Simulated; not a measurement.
# Atomic motion in the optical modes of Se

Selenium (Se), trigonal, space group P3₁21 (No. 152). The arrows show how the atoms move in three of the vibrations at the zone centre; half a period later all arrows turn round. Modes computed with PBE by linear response, at the computed lattice constants.

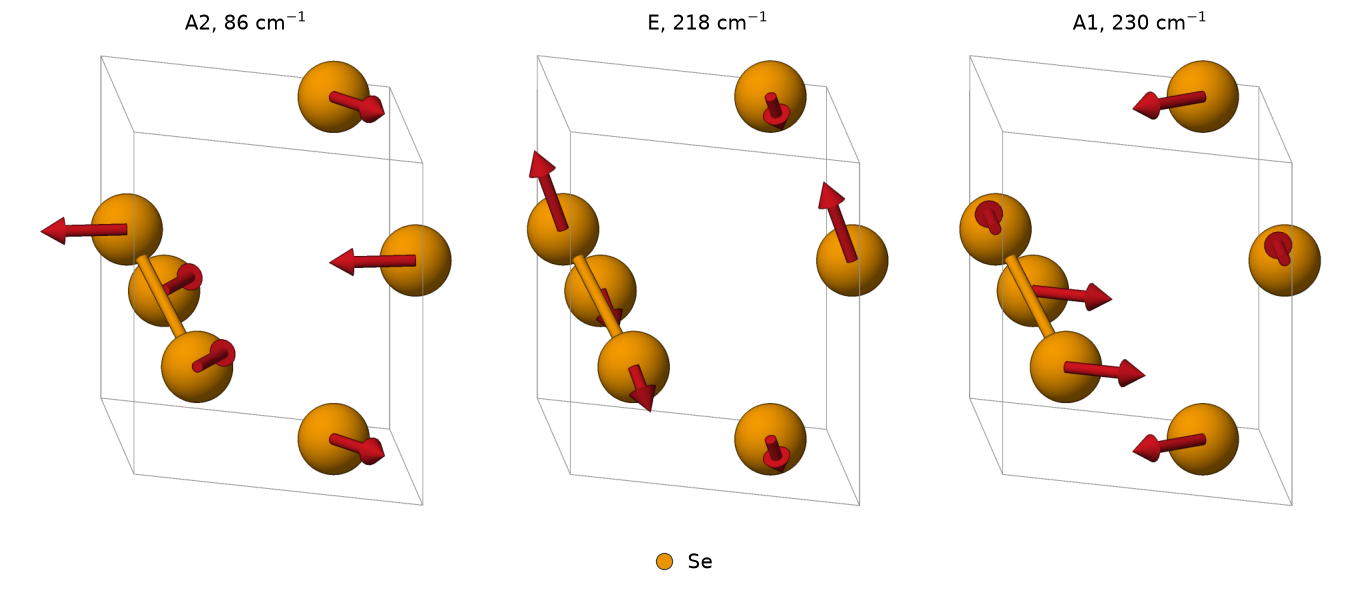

The A2 mode at 86 cm⁻¹. The E mode at 218 cm⁻¹ is twofold, so the motion can also point elsewhere. The A1 mode at 230 cm⁻¹. It absorbs no infrared light.

Its chains are held together partly by dispersion forces, which PBE leaves out, so the cell and its soft modes are uncertain.

Measured cost: 2 min on 2 threads of AMD EPYC 9R45 (Zen 5), shared host (DFPT phonons, PBE, Se, 3 atoms, k-mesh 9×9×6, cutoff 420 eV).
